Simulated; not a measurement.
# BaC2: a two-dimensional strain map

This session takes BaC2 and sets out to strain the cell in the xy plane and along z independently.

Method: DFT LDA, scalar-relativistic, plane waves, PAW.

## Step 1: The starting structure

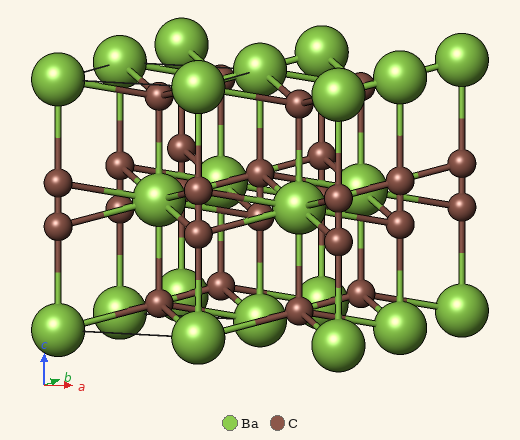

Start, viewed slightly off an axis; barium green, carbon brown. 2×2×1 cells are drawn. Atoms on the faces are drawn again on the opposite ones. The cell drawn here is the conventional one.

Structure file:

```
Ba C
1.0
    -2.20352    2.20352    3.63449
     2.20352   -2.20352    3.63449
     2.20352    2.20352   -3.63449
Ba C
1 2
Direct
  0.00000 0.00000 0.00000
  0.58701 0.58701 0.00000
  0.41299 0.41299 0.00000
```

It goes back to an entry of the Materials Project, which need not be the stable form.

No relaxation comes first: the listed cell is the starting point.

## Step 2: Zero of the scan

input.yaml reads:

```yaml
crystal:
  lattice:
    - [-2.203521, 2.203521, 3.634493]
    - [2.203521, -2.203521, 3.634493]
    - [2.203521, 2.203521, -3.634493]
  atoms:
    - { symbol: Ba, position: [0.0, 0.0, 0.0] }
    - { symbol: C, position: [0.587008, 0.587008, 0.0] }
    - { symbol: C, position: [0.412992, 0.412992, 0.0] }
basis:
  ecutwfc: 420
kpoints:
  mp_grid: { grid: [10, 10, 10] }
hamiltonian:
  xc: lda
scf:
  occupations: { method: gaussian, width: 0.05 }
output:
  forces: true
  stress: true
  eigenvalues: true
```

Command:

```bash
$ dft run input.yaml --threads 1 --pin off --max-ram 1228MiB --backend cpu --events-out ev --progress --plain --runs-dir out
```

What it wrote (excerpt; [...] marks lines left out):

```text
Warning: RAYON_NUM_THREADS=1 ignored (pool sized by the plan → 1); use --threads N
[...]
Pseudopotentials: kind: paw
Pseudopotential: Ba, paw, valence charge 10, recommended cutoff 420 eV (normal), Ba.paw
Pseudopotential: C, paw, valence charge 4, recommended cutoff 420 eV (normal), C.paw
Functional definition: SPW92
[...]
Crystal: 3 atoms, lattice volume = 70.589 Å³
Basis set: ecut = 420 eV, 1373 PW (Γ)
Bands: 13, of which v1, the nominal top of the filled ones, is band 9 counted from 1 (8 counted from 0)
Symmetry: 16 space group operations
Space group: I4/mmm (ITA 139), of the structure as read, at distance tolerance 4.1e-5 Å
k-points: 102 of 1000
[...]
SCF converged after 6 iterations
Free energy (F): -6264.864540 eV
[...]
E sigma→0 (E₀):  -6264.864540 eV
Fermi energy:    5.063841 eV
[...]
--- Forces (eV/Å), atoms counted from 1 ---
  atom   1  Ba     0.00000000     0.00000000     0.00000000
  atom   2  C      0.00000000    -0.00000000    -0.59442768
  atom   3  C      0.00000000    -0.00000000     0.59442768
[...]
--- Stress (GPa, compression-positive) ---
       -3.545201       0.000000       0.000000
        0.000000      -3.545201      -0.000000
        0.000000       0.000000      -5.497656
  P = ⅓ Tr σ = -4.1960 GPa (-41.960 kbar)
--- Band table (eV; the first three rows and the last of 102) ---
  k-point 0: bands = ["-21.6563", "-7.5575", "-6.6884", "-6.6884", "-6.6123", "1.9244", "2.6223", "3.4656", "3.4656", "7.5214", "7.5214", "8.0571", "9.0011"]
[...]
```

Wall time 12 s (1 thread of an Arm CPU, shared host); peak memory 0.37 GiB.

The reference gives a free energy of -6264.8645 eV, pressure -4.20 GPa, largest force 0.594 eV/Å and gap on the mesh 1.50 eV.

## Step 3: Next: a two-dimensional strain map

The cell is strained by p along both x and y and by q along z, with fractional coordinates fixed.

## Step 4: p = -0.050, q = -0.050

Edit input.yaml of step 2 so:

```diff
@@ -2,5 +2,5 @@
   lattice:
-    - [-2.203521, 2.203521, 3.634493]
-    - [2.203521, -2.203521, 3.634493]
-    - [2.203521, 2.203521, -3.634493]
+    - [-2.09334495, 2.09334495, 3.45276835]
+    - [2.09334495, -2.09334495, 3.45276835]
+    - [2.09334495, 2.09334495, -3.45276835]
   atoms:
```

Command:

```bash
$ dft run input.yaml --threads 1 --pin off --max-ram 1228MiB --backend cpu --events-out ev --progress --plain --runs-dir out
```

What it wrote (excerpt; [...] marks lines left out):

```text
Warning: RAYON_NUM_THREADS=1 ignored (pool sized by the plan → 1); use --threads N
[...]
[... 4 set-up lines as earlier in the session ...]
[...]
Crystal: 3 atoms, lattice volume = 60.521 Å³
Basis set: ecut = 420 eV, 1175 PW (Γ)
[...]
  atom   2  C     -0.00000000     0.00000000     4.35641185
  atom   3  C      0.00000000     0.00000000    -4.35641185
[...]
--- Stress (GPa, compression-positive) ---
        2.469412      -0.000000       0.000000
       -0.000000       2.469412       0.000000
        0.000000      -0.000000      19.242967
  P = ⅓ Tr σ = 8.0606 GPa (80.606 kbar)
--- Band table (eV; the first three rows and the last of 102) ---
  k-point 0: bands = ["-19.7576", "-6.6379", "-4.7851", "-4.7851", "-4.6938", "3.5427", "3.7603", "4.6328", "4.6328", "8.9267", "8.9267", "9.5175", "10.9855"]
[...]
```

Run time: 8.7 s. Hardware: 1 thread of an Arm CPU, shared host; peak memory 0.35 GiB.

## Step 5: Point p = -0.050, q = 0.000

Edit input.yaml of step 4 so:

```diff
@@ -2,5 +2,5 @@
   lattice:
-    - [-2.09334495, 2.09334495, 3.45276835]
-    - [2.09334495, -2.09334495, 3.45276835]
-    - [2.09334495, 2.09334495, -3.45276835]
+    - [-2.09334495, 2.09334495, 3.634493]
+    - [2.09334495, -2.09334495, 3.634493]
+    - [2.09334495, 2.09334495, -3.634493]
   atoms:
```

Command:

```bash
$ dft run input.yaml --threads 1 --pin off --max-ram 1228MiB --backend cpu --events-out ev --progress --plain --runs-dir out
```

What it wrote (excerpt; [...] marks lines left out):

```text
[...]
SCF converged after 6 iterations
Free energy (F): -6264.913765 eV
[...]
E sigma→0 (E₀):  -6264.913765 eV
Fermi energy:    5.855178 eV
[...]
--- Forces (eV/Å), atoms counted from 1 ---
  atom   1  Ba     0.00000000     0.00000000    -0.00000000
  atom   2  C     -0.00000000    -0.00000000    -0.81827029
  atom   3  C      0.00000000    -0.00000000     0.81827029
[...]
--- Stress (GPa, compression-positive) ---
        1.926081      -0.000000       0.000000
       -0.000000       1.926081       0.000000
        0.000000      -0.000000      -5.140659
  P = ⅓ Tr σ = -0.4295 GPa (-4.295 kbar)
--- Band table (eV; the first three rows and the last of 102) ---
  k-point 0: bands = ["-20.4191", "-6.8258", "-5.4437", "-5.4437", "-5.3699", "2.7421", "3.3705", "4.3882", "4.3882", "8.4427", "8.4427", "8.8265", "10.5542"]
[...]
```

Wall time 9.4 s (1 thread of an Arm CPU, shared host); peak memory 0.35 GiB.

## Step 6: At p = -0.050, q = 0.050

Edit input.yaml of step 5 so:

```diff
@@ -2,5 +2,5 @@
   lattice:
-    - [-2.09334495, 2.09334495, 3.634493]
-    - [2.09334495, -2.09334495, 3.634493]
-    - [2.09334495, 2.09334495, -3.634493]
+    - [-2.09334495, 2.09334495, 3.81621765]
+    - [2.09334495, -2.09334495, 3.81621765]
+    - [2.09334495, 2.09334495, -3.81621765]
   atoms:
```

Command:

```bash
$ dft run input.yaml --threads 1 --pin off --max-ram 1228MiB --backend cpu --events-out ev --progress --plain --runs-dir out
```

What it wrote (excerpt; [...] marks lines left out):

```text
[...]
SCF converged after 6 iterations
Free energy (F): -6264.647091 eV
[...]
E sigma→0 (E₀):  -6264.647091 eV
Fermi energy:    5.437308 eV
[...]
--- Forces (eV/Å), atoms counted from 1 ---
  atom   1  Ba     0.00000000     0.00000000    -0.00000000
  atom   2  C     -0.00000000    -0.00000000    -4.38666195
  atom   3  C      0.00000000     0.00000000     4.38666195
[...]
--- Stress (GPa, compression-positive) ---
        1.426957      -0.000000       0.000000
       -0.000000       1.426957       0.000000
        0.000000      -0.000000     -20.440799
  P = ⅓ Tr σ = -5.8623 GPa (-58.623 kbar)
--- Band table (eV; the first three rows and the last of 102) ---
  k-point 0: bands = ["-21.0179", "-6.9453", "-6.0320", "-6.0320", "-6.0072", "2.0320", "3.0420", "4.1567", "4.1567", "7.9677", "7.9677", "8.2143", "10.1286"]
[...]
```

Wall time 11 s (1 thread of an Arm CPU, shared host); peak memory 0.36 GiB.

[end of part 1 of 3]
